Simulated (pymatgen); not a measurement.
# X-ray and neutron powder patterns of EuS

EuS in the cubic space group Fm3̄m, a = 5.957 Å. The two patterns below are simulations from the same structure, for Mo Kα radiation (0.7107 Å) and neutrons of 1.225 Å (without magnetic scattering). The axis d doesn’t depend on the wavelength, so lines of the same planes stand at the same place.

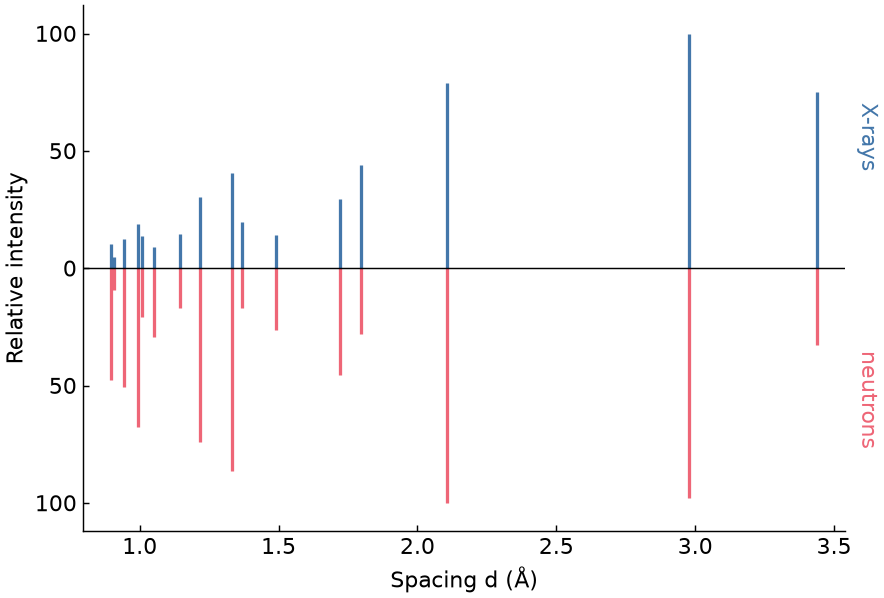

In the range that both cover, (200) (d = 2.978 Å) is the strongest line with X-rays and (220) (d = 2.106 Å) with neutrons. (442) goes from 19 % with X-rays to 68 % with neutrons. (111) goes from 75 % with X-rays to 33 % with neutrons. X-rays scatter from electrons, so Eu with 63 of them outweighs S with 16, and the atoms' scattering falls off towards small d. Neutrons scatter from nuclei, without such a fall-off, and with scattering lengths that have nothing to do with the number of electrons: 7.2 fm for Eu and 2.8 fm for S. Both patterns are scaled to their strongest line in the range shown; lines under about 1 % are missing.

Measured cost of the runs behind these results (pymatgen, EuS), all on 1 thread of Arm Neoverse V2, shared host:

| run | wall time |
| --- | --- |
| X-ray powder pattern | 1.6 s |
| neutron powder pattern | 1.6 s |
